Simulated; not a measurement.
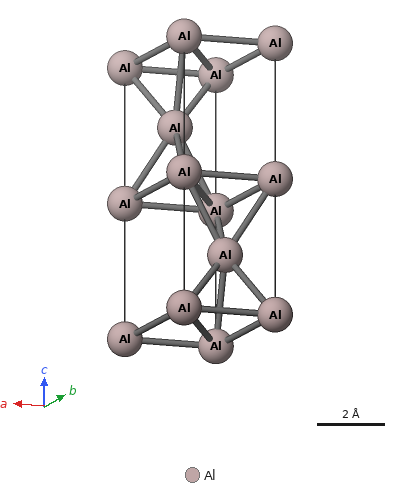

Figure 1. The structure (ball-and-stick view of the cell of the calculation, seen at an oblique angle). Near neighbours in the crystal (not all of them lie inside the picture): Al has 12 Al at 2.76 to 2.77 Å.

**Single-point calculation, with input and output: Al**

- system: Al (P6₃/mmc, 4 atoms in the cell)
- method: DFT, PBEsol, plane waves, PAW, no spin polarisation

The structure derives from a Materials Project entry.

### Input
```yaml
crystal:
  lattice:
    - [2.7621342029, 0.0, 0.0]
    - [-1.3810671015, 2.3920783884, 0.0]
    - [0.0, 0.0, 9.0651430786]
  atoms:
    - { symbol: Al, position: [0.0, 0.0, 0.0] }
    - { symbol: Al, position: [0.3333333333, 0.6666666667, 0.25] }
    - { symbol: Al, position: [0.0, 0.0, 0.5] }
    - { symbol: Al, position: [0.6666666667, 0.3333333333, 0.75] }
basis:
  ecutwfc: 420
kpoints:
  mp_grid: { grid: [18, 18, 6], shift: [0.5, 0.5, 0.5] }
hamiltonian:
  xc: pbesol
scf:
  occupations: { method: fermi_dirac, width: 0.15 }
output:
  forces: true
  eigenvalues: true
  stress: true
```

Hardware: 1 thread of Intel Xeon (Granite Rapids), 32 GiB of memory available, shared host.

Command:
```bash
dft run input.yaml --threads 1 --pin off --max-ram 3072MiB --backend cpu --events-out ev --progress --plain --runs-dir out
```

### The program's output
```
Warning: crystal.symmetry: narrowed to the stabiliser of the k-point mesh — unitary ops 24 → 8; excluded 16 operations that carry a point of the 18×18×6 mesh (shift [0.5, 0.5, 0.5]) off the mesh (the run samples exactly the mesh kpoints.mp_grid names, as under crystal.symmetry.detect: false, and its converged state has the mesh's symmetry, not the crystal's; ε∞, the Born charges and the force constants of a linear response (`dielectric:` by the response, `phonons.method: dfpt`) are averaged over those of the crystal's operations that the state keeps within a tolerance, where `mesh_tensors`, `unaveraged_element` or `gamma_mean_max_change_ev_ang2` stands beside them; a row that `dielectric.field_direction` solves alone is averaged likewise, with nothing beside; a Γ-centred mesh of equal divisions is mapped onto itself by every operation and keeps the whole group, as does a half-shifted one under kpoints.further_shifts: images)
Engine: dft, x86_64-unknown-linux-gnu
Pseudopotentials: kind: paw
Pseudopotential: Al, paw, valence charge 3, recommended cutoff 420 eV (normal), Al.paw
Functional definition: PBEsol
  exchange = pbesol_x
  correlation = pbesol_c
Crystal: 4 atoms, lattice volume = 59.896 Å³
Basis set: ecut = 420 eV, 1177 PW (Γ), exchange–correlation on 40×40×128 points (8 copies of the dense FFT grid, shifted against one another)
Bands: 10, of which v1, the nominal top of the filled ones, is band 6 counted from 1 (5 counted from 0)
Symmetry: 8 space group operations
k-points: 270 of 1944
Non-local potential: Al, projectors of the file, l = 0: 2, l = 1: 2, l = 2: 1
PAW form: soft (Blöchl's): semilocal exchange-correlation on the pseudo side does not see the compensation charge
PAW frozen core: Al, regenerated for the run's functional, and the local potential with it (the file was generated under x = pbe(κ = 0.804, μ = 0.2195149727645171), c = pbe(β = 0.06672455060314922))
PAW one-centre angular grid: Al, 110 points (default); XC on 64 Gauss nodes
Initial density: superposition of atomic densities (neutral atoms: chi_scale 0, normalization atom), corrected by the library's trained network
Initial wavefunctions: pseudopotential atomic-orbital guess
Functional: x = pbesol(κ = 0.804, μ = 0.12345679012345678), c = pbesol(β = 0.046)
SCF iter   1: F=—  HF=-2098.079236 eV  |F-HF|=—  |Δ(HF+E_count)|=         —  Δρ=1.72e-3  dr2=2.05e-3  ethr=1.77e-3  ⟨swp⟩=7.0  Hψ=51750  notcnv=0  defer=12
automatic band count: the SCF goes on with 14 bands, as 10 were too few: the levels above may hold too much charge
preconditioner: auto → none  [metal: Δε(μ)=0.006 eV  Ē_g=9.479 eV  σ=0.150 eV  W_gap=0.01  n_scr=6 (ndim 8)  ℏωp=16.6 eV  f_vac=0.000  D(μ)=1.52/eV (n_scr^D=6)  sad-step TF]
SCF iter   2: F=—  HF=-2098.078838 eV  |F-HF|=—  |Δ(HF+E_count)|=   3.98e-4  Δρ=1.06e-3  dr2=8.57e-4  ethr=1.71e-5  ⟨swp⟩=1.0  Hψ=5958  notcnv=0  defer=8
SCF iter   3: F=—  HF=-2098.078580 eV  |F-HF|=—  |Δ(HF+E_count)|=   2.58e-4  Δρ=1.09e-4  dr2=1.95e-5  ethr=7.15e-6  ⟨swp⟩=2.0  Hψ=4657  notcnv=0  defer=8
SCF iter   4: F=—  HF=-2098.078588 eV  |F-HF|=—  |Δ(HF+E_count)|=   8.08e-6  Δρ=3.93e-5  dr2=5.66e-7  ethr=1.63e-7  ⟨swp⟩=2.1  Hψ=4700  notcnv=0  defer=8
iter 5 did not close the SCF: its close was put off for the readings that it lacked (scf_convergence_deferred on its scf_iter line)
SCF iter   5: F=-2098.078589 eV  HF=-2098.078589 eV  |F-HF|=1.37e-8  |Δ(HF+E_count)|=   1.18e-7  Δρ=4.26e-6  dr2=2.04e-8  ethr=4.71e-9  ⟨swp⟩=2.1  Hψ=5216  notcnv=0  defer=8
SCF iter   6: F=-2098.078589 eV  HF=-2098.078589 eV  |F-HF|=7.55e-10  |Δ(HF+E_count)|=   4.64e-9  Δρ=9.90e-7  dr2=1.12e-9  ethr=1.70e-10  ⟨swp⟩=4.0  Hψ=14154  notcnv=0
SCF 1 converged in 6 iterations: F = -2098.078589 eV  dr2 = 1.12e-9
  greatest PAW one-centre occupation: 0.457 electrons in one spin orbital (limit 2), on the Al atom at site 2 (counted from 0), in its partial waves of l = 0
```

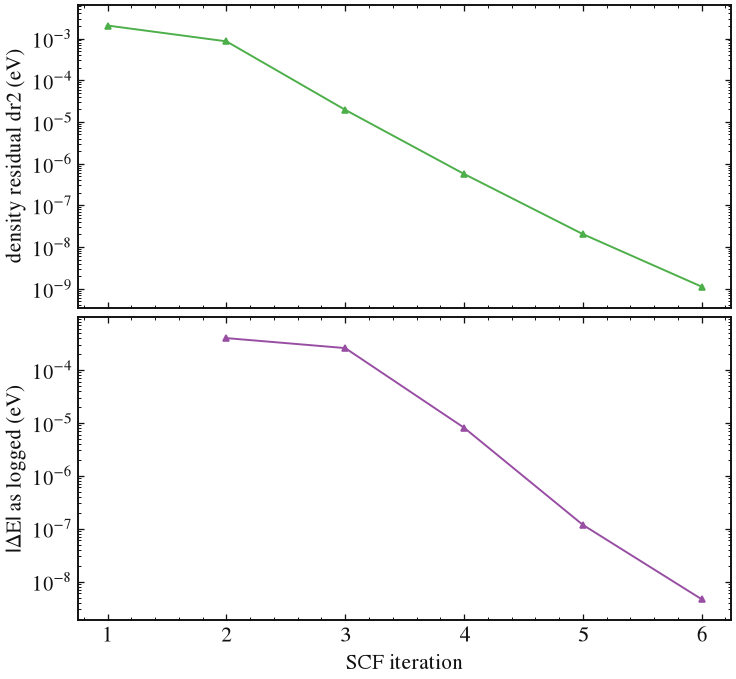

Figure 2. Convergence of the self-consistent field: density residual dr2 and size of the energy change against the SCF iteration. The residual falls at every step.

```
SCF converged after 6 iterations
Free energy (F): -2098.078589 eV
Harris-Foulkes:  -2098.078589 eV  (|F-HF|=7.55e-10)
Internal energy: -2097.966159 eV  (E = F + TS)
E sigma→0 (E₀):  -2098.022374 eV
Entropy (-TS):   -0.112430 eV (-28.108 meV/atom)
Fermi energy:    8.920750 eV
--- Per-component energies (eV) ---
  E_band       = 50.898445
  E_kinetic    = 97.510504
  E_local      = 44.984409  (includes V_loc(G=0)·N_el)
  E_nonlocal   = 42.515617
  E_hartree    = 0.498302
  E_xc         = -160.266188
  E_vxc        = -120.006353  (∫ρ·V_xc dr)
  E_paw        = -1819.563462  (= ΣΔE_a)
  E_vpaw       = -15.102331  (= ΣTr[D̂ρ^β])
  E_aug_tail   = -0.000009  (compensation charges beyond the density's cutoff)
  E_ewald      = -303.721887
  E_core_change = 0.076556  (= ΣΔE_core)
  E_smearing   = -0.112430  (= −TS)
  E_closure    = 0.000000  (closes the sum)
  Σ components = -2098.078589   (vs F -2098.078589, Δ=0.00e0)
--- Forces (eV/Å), atoms counted from 1 ---
  atom   1  Al     0.00000000     0.00000000     0.00000000
  atom   2  Al     0.00039818    -0.00022989    -0.00000000
  atom   3  Al     0.00000000    -0.00000000    -0.00000000
  atom   4  Al    -0.00039818     0.00022989     0.00000000
  max |Σ_I F_I| component: 1.97e-31 eV/Å
--- Stress (GPa, compression-positive) ---
        8.014487       0.037949       0.000000
        0.037949       8.058307      -0.000000
        0.000000      -0.000000       7.977111
  P = ⅓ Tr σ = 8.0166 GPa (80.166 kbar)
--- Band table (eV; the first three rows and the last of 270) ---
  k-point 0: bands = ["-2.8075", "-1.3179", "-0.7269", "3.5953", "4.8151", "11.7130", "13.3221", "19.1056", "19.1498", "20.2382", "20.2402", "20.6965", "20.8118", "21.0882"]
  k-point 1: bands = ["-2.7076", "-1.8124", "-0.0408", "2.5682", "6.0149", "10.1723", "14.9891", "19.1500", "19.2326", "19.7865", "19.9091", "20.2771", "21.1632", "21.1684"]
  k-point 2: bands = ["-2.5081", "-2.2095", "0.7387", "1.6096", "7.3184", "8.7059", "16.6927", "18.3636", "19.3994", "19.4118", "19.6159", "19.6655", "21.2855", "21.2964"]
  k-point 269: bands = ["3.0412", "3.3211", "4.3800", "4.6259", "6.2598", "6.9297", "7.7784", "8.4717", "12.5672", "13.7443", "13.8142", "14.8925", "15.3252", "15.5743"]
```

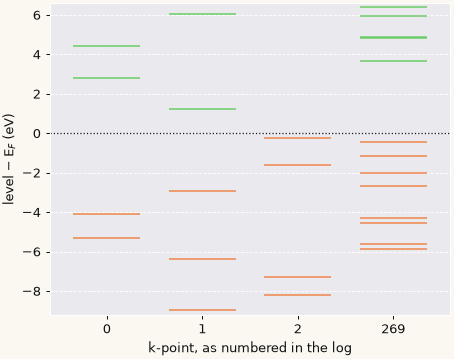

Figure 3. Kohn–Sham levels near the Fermi level (dotted) at the few k-points that the log prints; levels within 0.02 eV of each other stand side by side. The system is metallic on the full mesh.

### Key numbers

| quantity | value |
| --- | --- |
| outcome | converged |
| space group (tolerance 0.01 Å) | P6₃/mmc (194) |
| electrons treated | 12 |
| free energy | −2098.0786 eV |
| Fermi energy | 8.921 eV |
| gap on the k-point mesh | none (metallic) |
| pressure | 8.02 GPa |
| largest force (length of the vector) | under 0.001 eV/Å |
| wall time | 6.1 s |
| peak memory | 0.49 GiB |

### Remarks

Settings chosen away from the usual ones: kpoints.mp_grid.shift set to [0.5, 0.5, 0.5]. Results for this metal are sensitive to the k-point mesh. Warnings of the run: the k-point mesh lowers the symmetry that the run can use. The cell is under a pressure of 8.0 GPa at this level, so it is not at its equilibrium volume.
